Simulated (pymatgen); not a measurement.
# From powder lines to a crystal structure

Au, with a density of 19.41 g/cm³, gives this powder pattern with Cu Kα₁ radiation (1.5406 Å). What is its structure?

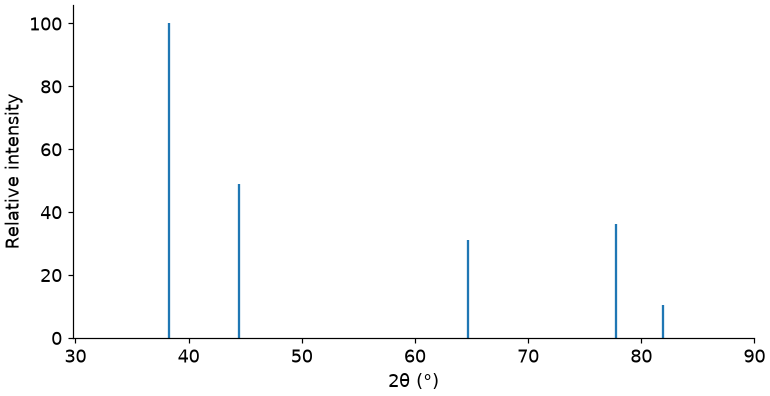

## Solution

1. With Cu Kα₁ radiation (1.5406 Å) the first five lines stand at 2θ = 38.27°, 44.48°, 64.73°, 77.76° and 81.93°. Their sin² θ stand to each other as 3, 4, 8, 11 and 12, sums of three squares. Only lines with all indices odd or all even occur, so the lattice is face-centred cubic, with a = 4.070 Å.
2. An atom weighs 197.0 g/mol. With the density of 19.41 g/cm³ the cell holds ρa³N_A/M = 4.00 of them, so four.
3. Four atoms a cell is one on each lattice point, so nothing is left to place.

Au is face-centred cubic, space group Fm3̄m, a = 4.070 Å. Each atom has twelve neighbours at a/√2 = 2.88 Å. (The pattern is a simulation.)

Cost of the run (pymatgen, X-ray powder pattern, Au): 3.5 s of wall time on 1 thread of Arm Neoverse N1, shared host.
